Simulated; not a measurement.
# Geometry relaxation, with input and output: LuNi2B2C (part 1 of 2)

- system: LuNi2B2C (I4/mmm, 6 atoms in the cell)
- method: DFT, PBE, plane waves, PAW, Ueff = 3 eV on Ni d, no spin polarisation

The structure derives from a Materials Project entry. Figures and captions count atoms from 1; the log counts them from 0 in places.

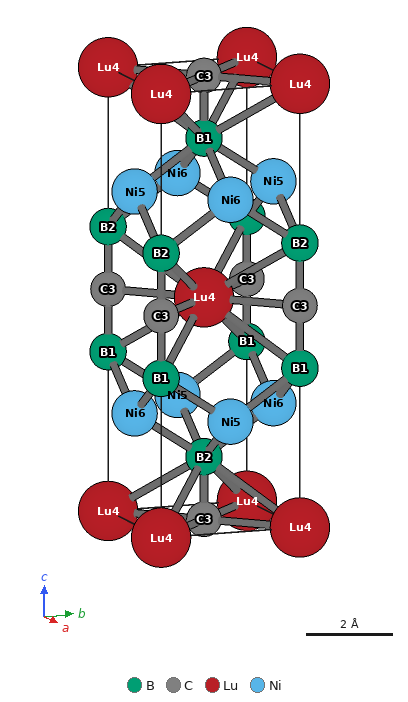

Figure 1. The input geometry (ball-and-stick view of the cell 2 times as large as that of the calculation, set on its symmetry axes, seen slightly off an axis; atoms are numbered from 1 in the order of the input). An atom can appear more than once, as a periodic image.

Input
```yaml
crystal:
  lattice:
    - [-1.73876519, 1.73876519, 5.29070795]
    - [1.73876519, -1.73876519, 5.29070795]
    - [1.73876519, 1.73876519, -5.29070795]
  atoms:
    - { symbol: B, position: [0.359018, 0.359018, 0.0] }
    - { symbol: B, position: [0.640982, 0.640982, 0.0] }
    - { symbol: C, position: [0.5, 0.5, 0.0] }
    - { symbol: Lu, position: [0.0, 0.0, 0.0] }
    - { symbol: Ni, position: [0.75, 0.25, 0.5] }
    - { symbol: Ni, position: [0.25, 0.75, 0.5] }
basis:
  ecutwfc: 420
kpoints:
  mp_grid: { grid: [12, 12, 12] }
hamiltonian:
  xc: pbe
  hubbard: { sites: [{ species: Ni, l: d, u_eff: 3.0 }], double_counting: amf }
scf:
  occupations: { method: gaussian, width: 0.05 }
output:
  forces: true
  eigenvalues: true
  stress: true
relax:
  adjacent_minimum: "off"
  f_tol: 0.005
  max_steps: 80
  cell: { stress_tol: 0.05 }
```

Command:
```bash
dft run input.yaml --threads 8 --pin off --max-ram 14336MiB --backend cpu --events-out ev --progress --plain --runs-dir out
```

Log
```
basis.fft_grid_basis auto: the FFT boxes are laid along the combinations [[1, 0, 1], [0, 1, 1], [0, 0, 1]] of the cell's own vectors, 3.478, 3.478 and 5.834 Å long. The dense box has 24×24×40 points. Along the cell's own vectors, as sized, it would have 40×40×40, 2.78 times as many. Of the 16 symmetry operations that the crystal satisfies within crystal.symmetry.tolerance (time reversal apart; of a slab, those that keep its plane) the dense box along the cell's own vectors carries 16, and the one as laid loses 12 of those. basis.fft_grid_basis: typed keeps the cell's own vectors: state it where this run's energies or levels are differenced outside the engine with another run's, or held beside a run that keeps those vectors.
B: projections on atomic orbitals take those of the free atom [He] 2s2 2p1, of charge +0.00 (hamiltonian.pseudopotentials.projection_atoms); the dataset's partial waves leave at most 3.0e-9 of an orbital's norm unspanned inside its sphere
C: projections on atomic orbitals take those of the free atom [He] 2s2 2p2, of charge +0.00 (hamiltonian.pseudopotentials.projection_atoms); the dataset's partial waves leave at most 3.7e-9 of an orbital's norm unspanned inside its sphere
Lu: projections on atomic orbitals take those of the free atom [Kr 4d10] 4f14 5s2 5p6 5d1 6s2, of charge +0.00 (hamiltonian.pseudopotentials.projection_atoms); the dataset's partial waves leave at most 5.1e-5 of an orbital's norm unspanned inside its sphere
Ni: projections on atomic orbitals take those of the free atom [Ne] 3s2 3p6 3d8 4s2, of charge +0.00 (hamiltonian.pseudopotentials.projection_atoms); the dataset's partial waves leave at most 1.6e-6 of an orbital's norm unspanned inside its sphere
Engine: dft, x86_64-unknown-linux-gnu
Pseudopotentials: kind: paw
Pseudopotential: B, paw, valence charge 3, recommended cutoff 420 eV (normal), B.paw
Pseudopotential: C, paw, valence charge 4, recommended cutoff 420 eV (normal), C.paw
Pseudopotential: Lu, paw, valence charge 25, recommended cutoff 420 eV (normal), Lu.paw
Pseudopotential: Ni, paw, valence charge 18, recommended cutoff 420 eV (normal), Ni.paw
Functional definition: PBE
  parameter kappa = 0.804
  parameter beta = 0.06672455060314922
  exchange = pbe_x(kappa = kappa, mu = beta*pi^2/3)
  correlation = pbe_c(beta = beta)
Crystal: 6 atoms, lattice volume = 63.982 Å³
Basis set: ecut = 420 eV, 1257 PW (Γ), FFT grids on a1+a3, a2+a3, a3, exchange–correlation on 48×48×80 points (8 copies of the dense FFT grid, shifted against one another)
Bands: 43, of which v1, the nominal top of the filled ones, is band 36 counted from 1 (35 counted from 0)
Symmetry: 16 space group operations
Space group: I4/mmm (ITA 139), of the structure as read, at distance tolerance 4.0e-5 Å
k-points: 163 of 1728
Non-local potential: B, projectors of the file, l = 0: 2, l = 1: 2, l = 2: 1
Non-local potential: C, projectors of the file, l = 0: 2, l = 1: 2, l = 2: 1
Non-local potential: Lu, projectors of the file, l = 0: 3, l = 1: 2, l = 2: 2, l = 3: 3
Non-local potential: Ni, projectors of the file, l = 0: 3, l = 1: 2, l = 2: 3, l = 3: 1
PAW form: soft (Blöchl's): semilocal exchange-correlation on the pseudo side does not see the compensation charge
PAW one-centre angular grid: B, 110 points (default); XC on 64 Gauss nodes
PAW one-centre angular grid: C, 110 points (default); XC on 64 Gauss nodes
PAW one-centre angular grid: Lu, 590 points (default); XC on 64 Gauss nodes
PAW one-centre angular grid: Ni, 590 points (default); XC on 64 Gauss nodes
Initial density: superposition of atomic densities (chi_scale 0.1, normalization cell, long waves of neutral atoms under a Hubbard term (reshape's long-wave potential 0.03 eV rms, cloud 2.71 Å wide))
Initial wavefunctions: pseudopotential atomic-orbital guess
Functional: x = pbe(κ = 0.804, μ = 0.2195149727645171), c = pbe(β = 0.06672455060314922)
SCF iter   1: F=—  HF=-26979.978563 eV  |F-HF|=—  |Δ(HF+E_count)|=         —  Δρ=1.73e-1  dr2=1.85e1  ethr=3.10e-3  ⟨swp⟩=5.8  Hψ=31129  notcnv=0
preconditioner: auto → Kerker (q_TF=auto, 2.776 Å⁻¹)  [metal: Δε(μ)=0.006 eV  Ē_g=10.868 eV  σ=0.050 eV  W_gap=0.07  n_scr=24 (ndim 8)  ℏωp=33.8 eV  f_vac=0.000  D(μ)=4.48/eV (n_scr^D=48)]
SCF iter   2: F=—  HF=-26980.744997 eV  |F-HF|=—  |Δ(HF+E_count)|=   7.66e-1  Δρ=2.40e-1  dr2=2.38e1  ethr=3.10e-3  ⟨swp⟩=4.9  Hψ=21876  notcnv=0  defer=344
SCF iter   3: F=—  HF=-26978.061749 eV  |F-HF|=—  |Δ(HF+E_count)|=    2.68e0  Δρ=7.77e-2  dr2=2.70e0  ethr=3.10e-3  ⟨swp⟩=3.2  Hψ=15662  notcnv=0  defer=331
SCF iter   4: F=—  HF=-26977.689960 eV  |F-HF|=—  |Δ(HF+E_count)|=   3.72e-1  Δρ=2.69e-2  dr2=3.30e-1  ethr=3.10e-3  ⟨swp⟩=3.1  Hψ=13496  notcnv=0  defer=298
SCF iter   5: F=—  HF=-26977.657081 eV  |F-HF|=—  |Δ(HF+E_count)|=   3.29e-2  Δρ=1.14e-2  dr2=5.83e-2  ethr=4.65e-4  ⟨swp⟩=3.3  Hψ=15302  notcnv=0  defer=298
SCF iter   6: F=—  HF=-26977.631098 eV  |F-HF|=—  |Δ(HF+E_count)|=   2.60e-2  Δρ=8.10e-3  dr2=3.34e-2  ethr=8.21e-5  ⟨swp⟩=3.0  Hψ=16952  notcnv=0  defer=290
SCF iter   7: F=—  HF=-26977.630537 eV  |F-HF|=—  |Δ(HF+E_count)|=   5.60e-4  Δρ=2.58e-3  dr2=3.36e-3  ethr=4.71e-5  ⟨swp⟩=2.1  Hψ=11532  notcnv=0  defer=290
SCF iter   8: F=—  HF=-26977.630377 eV  |F-HF|=—  |Δ(HF+E_count)|=   1.60e-4  Δρ=1.04e-3  dr2=6.08e-4  ethr=4.73e-6  ⟨swp⟩=2.6  Hψ=11324  notcnv=0  defer=290
SCF iter   9: F=—  HF=-26977.630338 eV  |F-HF|=—  |Δ(HF+E_count)|=   3.94e-5  Δρ=1.87e-4  dr2=1.55e-5  ethr=8.56e-7  ⟨swp⟩=2.0  Hψ=9510  notcnv=0  defer=290
SCF iter  10: F=—  HF=-26977.630335 eV  |F-HF|=—  |Δ(HF+E_count)|=   2.78e-6  Δρ=5.36e-5  dr2=1.21e-6  ethr=2.19e-8  ⟨swp⟩=2.2  Hψ=12170  notcnv=0  defer=290
SCF iter  11: F=—  HF=-26977.630335 eV  |F-HF|=—  |Δ(HF+E_count)|=   1.70e-7  Δρ=2.60e-5  dr2=3.10e-7  ethr=1.71e-9  ⟨swp⟩=2.1  Hψ=12474  notcnv=0  defer=290
SCF iter  12: F=-26977.630335 eV  HF=-26977.630335 eV  |F-HF|=6.54e-8  |Δ(HF+E_count)|=   2.03e-8  Δρ=9.05e-6  dr2=4.52e-8  ethr=1.41e-10  ⟨swp⟩=13.7  Hψ=45023  notcnv=0
SCF 1 converged in 12 iterations: F = -26977.630335 eV  dr2 = 4.52e-8
  greatest PAW one-centre occupation: 1.000 electrons in one spin orbital (limit 2), on the Ni atom at site 5 (counted from 0), in its partial waves of l = 1
relax step   1: F+E_penalty+E_count = -26977.63033475 eV  Δ(F+E_penalty+E_count) = +0.000e0 eV  max|allowed force component| = 6.177e-2 eV/Å  Δτ_max = 0.0000 Å  P = -1.073 GPa  Ω = 63.982 Å³  (12 SCF iters, dr2 threshold 1.00e-7 eV, accepted)
Crystal: 6 atoms, lattice volume = 63.729 Å³
Basis set: ecut = 420 eV, 1225 PW (Γ), FFT grids on a1+a3, a2+a3, a3, exchange–correlation on 48×48×80 points (8 copies of the dense FFT grid, shifted against one another)
Initial density: handed on by an earlier stage of this run
Initial wavefunctions: those handed on with the density
iter 1 solved again at ethr=4.72e-6 eV; its pass at ethr=3.10e-3 eV (dr2=3.35e-3 eV) is discarded
SCF iter   1: F=—  HF=-26977.632201 eV  |F-HF|=—  |Δ(HF+E_count)|=         —  Δρ=2.17e-3  dr2=3.09e-3  ethr=4.72e-6  ⟨swp⟩=2.0  Hψ=31752  notcnv=0
preconditioner: auto → Kerker (q_TF=auto, 2.778 Å⁻¹)  [metal: Δε(μ)=0.008 eV  Ē_g=10.519 eV  σ=0.050 eV  W_gap=0.09  n_scr=24 (ndim 8)  ℏωp=33.9 eV  f_vac=0.000  D(μ)=3.58/eV (n_scr^D=32)]
SCF iter   2: F=—  HF=-26977.632368 eV  |F-HF|=—  |Δ(HF+E_count)|=   1.66e-4  Δρ=3.15e-3  dr2=3.96e-3  ethr=4.35e-6  ⟨swp⟩=2.0  Hψ=11255  notcnv=0
SCF iter   3: F=—  HF=-26977.631954 eV  |F-HF|=—  |Δ(HF+E_count)|=   4.14e-4  Δρ=9.99e-4  dr2=3.32e-4  ethr=4.35e-6  ⟨swp⟩=2.0  Hψ=7818  notcnv=0
SCF iter   4: F=—  HF=-26977.631909 eV  |F-HF|=—  |Δ(HF+E_count)|=   4.49e-5  Δρ=1.61e-4  dr2=1.37e-5  ethr=4.67e-7  ⟨swp⟩=2.0  Hψ=12709  notcnv=0
SCF iter   5: F=—  HF=-26977.631900 eV  |F-HF|=—  |Δ(HF+E_count)|=   8.99e-6  Δρ=9.91e-5  dr2=6.15e-6  ethr=1.92e-8  ⟨swp⟩=3.0  Hψ=15114  notcnv=0
SCF iter   6: F=—  HF=-26977.631903 eV  |F-HF|=—  |Δ(HF+E_count)|=   3.12e-6  Δρ=2.90e-4  dr2=3.50e-5  ethr=8.66e-9  ⟨swp⟩=2.1  Hψ=12992  notcnv=0  recentre
SCF iter   7: F=—  HF=-26977.631899 eV  |F-HF|=—  |Δ(HF+E_count)|=   4.44e-6  Δρ=3.18e-5  dr2=8.27e-7  ethr=8.66e-9  ⟨swp⟩=2.0  Hψ=12792  notcnv=0
SCF iter   8: F=-26977.631899 eV  HF=-26977.631899 eV  |F-HF|=3.11e-8  |Δ(HF+E_count)|=   1.00e-7  Δρ=8.95e-6  dr2=3.75e-8  ethr=8.45e-10  ⟨swp⟩=8.0  Hψ=38423  notcnv=0
SCF 2 converged in 8 iterations: F = -26977.631899 eV  dr2 = 3.75e-8
relax step   2: F+E_penalty+E_count = -26977.63189873 eV  Δ(F+E_penalty+E_count) = -1.564e-3 eV  max|allowed force component| = 5.158e-2 eV/Å  Δτ_max = 0.0003 Å  P = -0.342 GPa  Ω = 63.729 Å³  energy of the carried Pulay correction = +3.064e-4 eV  (8 SCF iters, dr2 threshold 6.00e-7 eV, accepted)
Crystal: 6 atoms, lattice volume = 63.597 Å³
iter 1 solved again at ethr=8.25e-7 eV; its pass at ethr=3.10e-3 eV (dr2=5.86e-4 eV) is discarded
SCF iter   1: F=—  HF=-26977.632339 eV  |F-HF|=—  |Δ(HF+E_count)|=         —  Δρ=9.57e-4  dr2=5.29e-4  ethr=8.25e-7  ⟨swp⟩=2.0  Hψ=30507  notcnv=0
preconditioner: auto → Kerker (q_TF=auto, 2.779 Å⁻¹)  [metal: Δε(μ)=0.004 eV  Ē_g=10.531 eV  σ=0.050 eV  W_gap=0.05  n_scr=24 (ndim 8)  ℏωp=33.9 eV  f_vac=0.000  D(μ)=3.54/eV (n_scr^D=32)]
SCF iter   2: F=—  HF=-26977.632382 eV  |F-HF|=—  |Δ(HF+E_count)|=   4.30e-5  Δρ=1.37e-3  dr2=7.71e-4  ethr=7.46e-7  ⟨swp⟩=2.0  Hψ=10445  notcnv=0
SCF iter   3: F=—  HF=-26977.632302 eV  |F-HF|=—  |Δ(HF+E_count)|=   7.93e-5  Δρ=4.36e-4  dr2=6.41e-5  ethr=7.46e-7  ⟨swp⟩=2.0  Hψ=8107  notcnv=0
SCF iter   4: F=—  HF=-26977.632290 eV  |F-HF|=—  |Δ(HF+E_count)|=   1.22e-5  Δρ=5.50e-5  dr2=1.62e-6  ethr=9.03e-8  ⟨swp⟩=2.0  Hψ=12663  notcnv=0
SCF iter   5: F=—  HF=-26977.632289 eV  |F-HF|=—  |Δ(HF+E_count)|=   1.54e-6  Δρ=6.03e-5  dr2=2.00e-6  ethr=6.04e-10  ⟨swp⟩=8.7  Hψ=43149  notcnv=0
SCF iter   6: F=—  HF=-26977.632289 eV  |F-HF|=—  |Δ(HF+E_count)|=   1.12e-7  Δρ=9.21e-5  dr2=3.61e-6  ethr=2.29e-9  ⟨swp⟩=2.0  Hψ=11184  notcnv=0
SCF iter   7: F=-26977.632288 eV  HF=-26977.632288 eV  |F-HF|=8.24e-8  |Δ(HF+E_count)|=   5.00e-7  Δρ=1.66e-5  dr2=1.49e-7  ethr=6.04e-10  ⟨swp⟩=5.7  Hψ=38331  notcnv=0
SCF 3 converged in 7 iterations: F = -26977.632288 eV  dr2 = 1.49e-7
relax step   3: F+E_penalty+E_count = -26977.63228807 eV  Δ(F+E_penalty+E_count) = -3.893e-4 eV  max|allowed force component| = 2.607e-2 eV/Å  Δτ_max = 0.0012 Å  P = +0.023 GPa  Ω = 63.597 Å³  energy of the carried Pulay correction = +4.662e-4 eV  (7 SCF iters, dr2 threshold 4.29e-7 eV, accepted)
Crystal: 6 atoms, lattice volume = 63.599 Å³
iter 1 solved again at ethr=1.05e-7 eV; its pass at ethr=3.10e-3 eV (dr2=7.45e-5 eV) is discarded
SCF iter   1: F=—  HF=-26977.632329 eV  |F-HF|=—  |Δ(HF+E_count)|=         —  Δρ=3.09e-4  dr2=7.33e-5  ethr=1.05e-7  ⟨swp⟩=2.0  Hψ=30697  notcnv=0
preconditioner: auto → Kerker (q_TF=auto, 2.779 Å⁻¹)  [metal: Δε(μ)=0.001 eV  Ē_g=10.532 eV  σ=0.050 eV  W_gap=0.01  n_scr=24 (ndim 8)  ℏωp=33.9 eV  f_vac=0.000  D(μ)=3.52/eV (n_scr^D=32)]
SCF iter   2: F=—  HF=-26977.632326 eV  |F-HF|=—  |Δ(HF+E_count)|=   3.34e-6  Δρ=2.87e-4  dr2=2.98e-5  ethr=1.03e-7  ⟨swp⟩=2.0  Hψ=10675  notcnv=0
SCF iter   3: F=—  HF=-26977.632319 eV  |F-HF|=—  |Δ(HF+E_count)|=   6.61e-6  Δρ=2.28e-4  dr2=3.03e-5  ethr=4.20e-8  ⟨swp⟩=2.0  Hψ=10556  notcnv=0
SCF iter   4: F=—  HF=-26977.632316 eV  |F-HF|=—  |Δ(HF+E_count)|=   3.12e-6  Δρ=3.76e-5  dr2=5.64e-7  ethr=4.20e-8  ⟨swp⟩=2.2  Hψ=9638  notcnv=0
SCF iter   5: F=—  HF=-26977.632316 eV  |F-HF|=—  |Δ(HF+E_count)|=   5.57e-8  Δρ=2.04e-5  dr2=1.88e-7  ethr=7.95e-10  ⟨swp⟩=3.0  Hψ=13278  notcnv=0
SCF iter   6: F=-26977.632316 eV  HF=-26977.632316 eV  |F-HF|=8.41e-9  |Δ(HF+E_count)|=   1.99e-7  Δρ=4.15e-6  dr2=1.30e-8  ethr=5.98e-11  ⟨swp⟩=5.7  Hψ=42985  notcnv=0
SCF 4 converged in 6 iterations: F = -26977.632316 eV  dr2 = 1.30e-8
relax step   4: F+E_penalty+E_count = -26977.63231612 eV  Δ(F+E_penalty+E_count) = -2.805e-5 eV  max|allowed force component| = 3.551e-3 eV/Å  Δτ_max = 0.0013 Å  P = -0.008 GPa  Ω = 63.599 Å³  energy of the carried Pulay correction = +4.649e-4 eV  (6 SCF iters, dr2 threshold 4.25e-8 eV, accepted)
Initial wavefunctions: pseudopotential atomic-orbital guess (no wavefunctions were taken with the density)
iter 1 solved again at ethr=1.04e-8 eV; its pass at ethr=3.10e-3 eV (dr2=7.38e-6 eV) is discarded
SCF iter   1: F=—  HF=-26977.631891 eV  |F-HF|=—  |Δ(HF+E_count)|=         —  Δρ=1.63e-5  dr2=3.74e-8  ethr=1.04e-8  ⟨swp⟩=5.7  Hψ=64379  notcnv=0
preconditioner: auto → Kerker (q_TF=auto, 2.779 Å⁻¹)  [metal: Δε(μ)=0.006 eV  Ē_g=10.530 eV  σ=0.050 eV  W_gap=0.07  n_scr=24 (ndim 8)  ℏωp=33.9 eV  f_vac=0.000  D(μ)=3.52/eV (n_scr^D=32)]
SCF iter   2: F=—  HF=-26977.631889 eV  |F-HF|=—  |Δ(HF+E_count)|=   1.58e-6  Δρ=1.67e-5  dr2=9.29e-8  ethr=5.26e-11  ⟨swp⟩=3.4  Hψ=18458  notcnv=0
SCF iter   3: F=—  HF=-26977.631889 eV  |F-HF|=—  |Δ(HF+E_count)|=   1.11e-8  Δρ=1.20e-5  dr2=5.95e-8  ethr=5.26e-11  ⟨swp⟩=2.0  Hψ=12457  notcnv=0
SCF iter   4: F=—  HF=-26977.631889 eV  |F-HF|=—  |Δ(HF+E_count)|=  8.11e-10  Δρ=2.41e-6  dr2=1.54e-9  ethr=5.26e-11  ⟨swp⟩=2.0  Hψ=9998  notcnv=0
SCF iter   5: F=—  HF=-26977.631889 eV  |F-HF|=—  |Δ(HF+E_count)|=  5.89e-10  Δρ=1.69e-6  dr2=1.93e-9  ethr=2.16e-12  ⟨swp⟩=2.0  Hψ=12733  notcnv=0
SCF iter   6: F=—  HF=-26977.631889 eV  |F-HF|=—  |Δ(HF+E_count)|=  1.16e-10  Δρ=3.27e-7  dr2=1.60e-10  ethr=2.16e-12  ⟨swp⟩=2.0  Hψ=11544  notcnv=0
SCF iter   7: F=-26977.631889 eV  HF=-26977.631889 eV  |F-HF|=7.28e-12  |Δ(HF+E_count)|=    0.00e0  Δρ=2.46e-7  dr2=2.13e-11  ethr=1.00e-12  ⟨swp⟩=6.6  Hψ=37602  notcnv=0
SCF 5 converged in 7 iterations: F = -26977.631889 eV  dr2 = 2.13e-11
relax step   5: F+E_penalty+E_count = -26977.63188944 eV  Δ(F+E_penalty+E_count) = +4.267e-4 eV  max|allowed force component| = 3.636e-3 eV/Å  Δτ_max = 0.0000 Å  P = -0.014 GPa  Ω = 63.599 Å³  stress off target by 4.79e-2 GPa  SCF on the basis re-selected at this cell (its energy is not comparable with the rows above)  (7 SCF iters)
```

The run behind this (6 atoms in its input) needed 9.8 s on 8 threads of AMD EPYC 9R45 (Zen 5), with a peak memory of 1.2 GiB. The host was shared with other jobs. The program was a development build.
